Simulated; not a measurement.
**Run report: SiHClF2, geometry relaxation**

- system: SiHClF2
- method: RKS PBE0-D4/def2-TZVP

Figures and captions count atoms from 1; the log counts them from 0 in places.

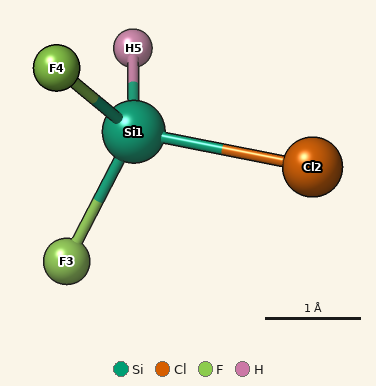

*The starting structure (ball-and-stick view, seen at a tilt; atoms are numbered from 1 in the order of the input).*

Bond lengths as drawn: Cl–Si 2.02 Å, F–Si 1.58 Å and H–Si 1.46 Å.

**Summary**

| quantity | value |
| --- | --- |
| outcome | converged |
| total energy | −25845.9980 eV |
| mean-field energy | −25845.9105 eV |
| dispersion energy | −0.0875 eV |
| SCF solution under orbital rotations | stable |
| largest force (length of the vector) at the end | 0.007 eV/Å |
| dipole moment | 1.18 D |
| hardware | 8 threads of Intel Xeon, 31 GiB of memory available, shared host |
| wall time | 1.6 s (CPU time 9.6 s) |
| peak memory | 0.54 GiB |

**Input**
```yaml
crystal:
  periodic: [false, false, false]
  atoms:
    - {symbol: Si, position_ang: [-1.263192, 1.133544, -1.051893]}
    - {symbol: Cl, position_ang: [-0.294655, 2.405346, 0.179296]}
    - {symbol: F, position_ang: [-0.210846, 0.397714, -1.967486]}
    - {symbol: F, position_ang: [-2.001010, 0.038820, -0.189133]}
    - {symbol: H, position_ang: [-2.236381, 1.839024, -1.889159]}
basis:
  gaussian: {orbitals: def2-TZVP}
hamiltonian: {xc: pbe0, dispersion: d4}
relax: {f_tol: 0.005, max_steps: 200}
```

Launch command:
```bash
dft run in.yaml --threads 8 --pin off --events-out ev --progress --plain --max-ram 19148MiB
```

**Log**
```
Functional definition: PBE0
  name "PBE0"
  cite "Adamo & Barone, J. Chem. Phys. 110, 6158 (1999) doi:10.1063/1.478522"
  cite "Perdew, Burke & Ernzerhof, Phys. Rev. Lett. 77, 3865 (1996) doi:10.1103/PhysRevLett.77.3865"
  parent pbe
  parameter a = 0.25
  parameter kappa = 0.804
  parameter beta = 0.06672455060314922
  exchange = (1 - a)*pbe_x(kappa = kappa, mu = beta*pi^2/3) + a*exact_x
  correlation = pbe_c(beta = beta)
892 factors; their error is unknown
mean field evaluation 1: about -25843.4402 eV, gradient 4.2e1 eV
mean field evaluation 2: about -25840.4206 eV, gradient 6.4e1 eV
mean field evaluation 4: about -25845.8151 eV, gradient 8.8e-1 eV
mean field evaluation 8: about -25845.9104 eV, gradient 1.4e-1 eV
mean field -25845.91040268 eV, -949.8196883112 hartree, gradient 6.8e-5 eV, S^2 0.000000; 0 other end points of the search recorded, 0 dependent functions left out
the calculation of the forces begins
reference -25845.91042586 eV, -949.8196891630 hartree; 25, 25 occupied and 117, 117 virtual orbitals, 892 factors
relax step   1: F+E_penalty+E_count = -25845.99783512 eV  Δ(F+E_penalty+E_count) = +0.000e0 eV  max|allowed force component| = 3.606e-2 eV/Å  Δτ_max = 0.0000 Å  (24 SCF iters, accepted)
these checks for a lower state are left out or cut short: starts, cluster_reference, orbital_swaps, neighbouring_geometries, increment
892 factors; their error is unknown
mean field evaluation 16: about -25845.8165 eV, gradient 3.4e-1 eV
mean field -25845.91049806 eV, -949.8196918164 hartree, gradient 2.1e-5 eV, S^2 0.000000; 0 other end points of the search recorded, 0 dependent functions left out
the calculation of the forces begins
reference -25845.91052125 eV, -949.8196926684 hartree; 25, 25 occupied and 117, 117 virtual orbitals, 892 factors
relax step   2: F+E_penalty+E_count = -25845.99795433 eV  Δ(F+E_penalty+E_count) = -1.192e-4 eV  max|allowed force component| = 7.669e-3 eV/Å  Δτ_max = 0.0039 Å  (28 SCF iters, accepted)
these checks for a lower state are left out or cut short: starts, cluster_reference, orbital_swaps, neighbouring_geometries, increment
892 factors; their error is unknown
mean field -25845.91051553 eV, -949.8196924585 hartree, gradient 5.0e-5 eV, S^2 0.000000; 0 other end points of the search recorded, 0 dependent functions left out
the calculation of the forces begins
reference -25845.91053872 eV, -949.8196933105 hartree; 25, 25 occupied and 117, 117 virtual orbitals, 892 factors
relax step   3: F+E_penalty+E_count = -25845.99796670 eV  Δ(F+E_penalty+E_count) = -1.238e-5 eV  max|allowed force component| = 4.811e-3 eV/Å  Δτ_max = 0.0010 Å  (19 SCF iters, accepted)
892 factors; their error is unknown
mean field evaluation 32: about -25845.8157 eV, gradient 8.8e-1 eV
```

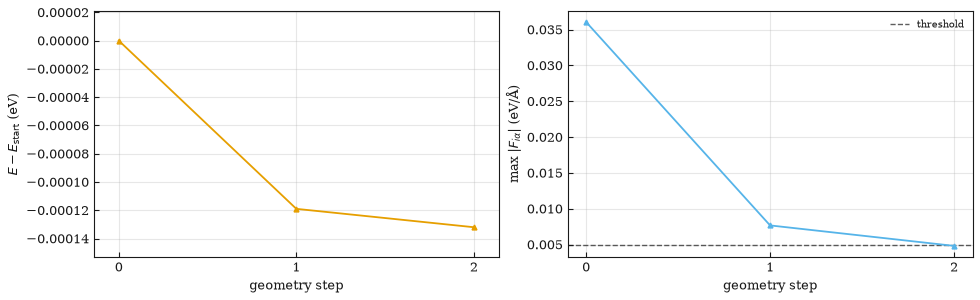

*Progress of the relaxation, step by step (the first geometry is step 0 here and step 1 in the log).*

Over 2 geometry steps the energy falls by next to nothing (0.0 eV). The largest force component goes from 0.036 to 0.0048 eV/Å. The atoms keep their places after the best rigid fit (all moves are under 0.005 Å).

```
mean field -25845.91051553 eV, -949.8196924585 hartree, gradient 5.0e-5 eV, S^2 0.000000; 1 other end points of the search recorded, 0 dependent functions left out
the calculation of the forces begins
reference -25845.91053872 eV, -949.8196933105 hartree; 25, 25 occupied and 117, 117 virtual orbitals, 892 factors
Total energy: -25845.99798989 eV, -949.8229070817 hartree
Atom 0 at    -1.264900     1.134635    -1.053469 Å, force    -0.001227     0.002704    -0.001007 eV/Å
Atom 1 at    -0.293621     2.402722     0.179943 Å, force    -0.000340     0.001133    -0.000059 eV/Å
Atom 2 at    -0.210077     0.398337    -1.965590 Å, force    -0.004251    -0.003128     0.004408 eV/Å
Atom 3 at    -1.999165     0.039754    -0.188125 Å, force     0.004811    -0.001457    -0.004467 eV/Å
Atom 4 at    -2.238320     1.839000    -1.891133 Å, force     0.001007     0.000749     0.001125 eV/Å
Dipole moment:    -0.132858     0.183597    -0.096675 e Å
```

**Trajectory as extended XYZ (Å, eV, eV/Å), 3 frames, from step=1 to step=3**
```
5
Properties=species:S:1:pos:R:3:forces:R:3 step=1 energy=-25845.99783
Si   -1.2632    1.1335   -1.0519   -0.0361   0.0122  -0.0352
Cl   -0.2947    2.4053    0.1793    0.0091  -0.0106   0.0077
F    -0.2108    0.3977   -1.9675    0.0013  -0.0030   0.0237
F    -2.0010    0.0388   -0.1891    0.0240   0.0018   0.0019
H    -2.2364    1.8390   -1.8892    0.0017  -0.0004   0.0018
5
Properties=species:S:1:pos:R:3:forces:R:3 step=2 energy=-25845.99795
Si   -1.2652    1.1349   -1.0537    0.0031  -0.0020   0.0023
Cl   -0.2932    2.4018    0.1801   -0.0010   0.0066   0.0004
F    -0.2097    0.3989   -1.9653   -0.0074  -0.0039   0.0025
F    -1.9990    0.0402   -0.1877    0.0030  -0.0020  -0.0077
H    -2.2389    1.8386   -1.8918    0.0023   0.0014   0.0025
5
Properties=species:S:1:pos:R:3:forces:R:3 step=3 energy=-25845.99797
Si   -1.2649    1.1346   -1.0535   -0.0012   0.0027  -0.0010
Cl   -0.2936    2.4027    0.1799   -0.0003   0.0011  -0.0001
F    -0.2101    0.3983   -1.9656   -0.0043  -0.0031   0.0044
F    -1.9992    0.0398   -0.1881    0.0048  -0.0015  -0.0045
H    -2.2383    1.8390   -1.8911    0.0010   0.0007   0.0011
```

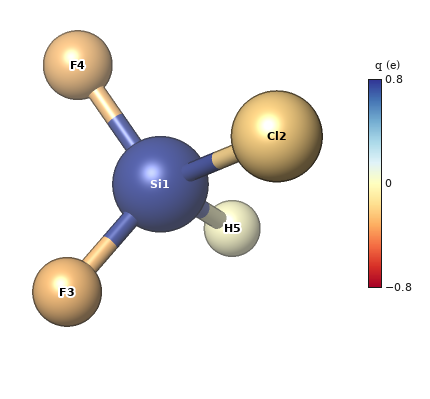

*Mulliken charges, as the colour of each atom (ball-and-stick view, seen at a tilt; atoms are numbered from 1 in the order of the input; Mulliken charges depend strongly on the basis).*

By element: Si +0.76, Cl −0.20, F −0.27 and H −0.02 e.
